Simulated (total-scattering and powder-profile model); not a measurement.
# Preferred orientation in the powder pattern of V₄Ag₂O₁₁

V₄Ag₂O₁₁, monoclinic, space group C2/m (No. 12), a = 15.294 Å, b = 3.582 Å, c = 9.537 Å and β = 127.9°. The lines were simulated for Cu Kα₁ and Kα₂ radiation, once for crystallites that point in all directions alike and once for a sample with a preferred orientation. Lines that stand closer than their width are drawn as one, and each pattern is scaled to its own strongest.

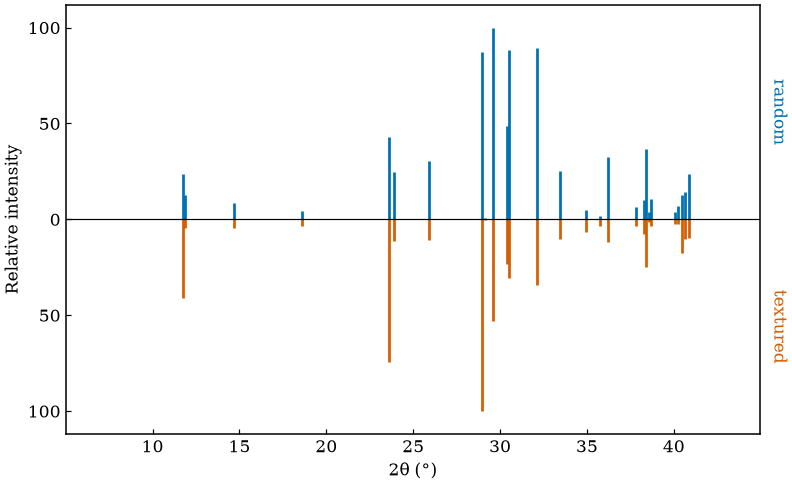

(311̄) at 30.5° changes most, from 89 % to 31 % of the strongest peak. The texture follows the March–Dollase function with parameter 0.7, under 1: crystallites lie mostly with (001) planes parallel to the sample's surface, as plates do, and reflections of planes near to them gain. Positions don't change, so such a pattern still fits the lattice but not the intensities that the structure alone would give.
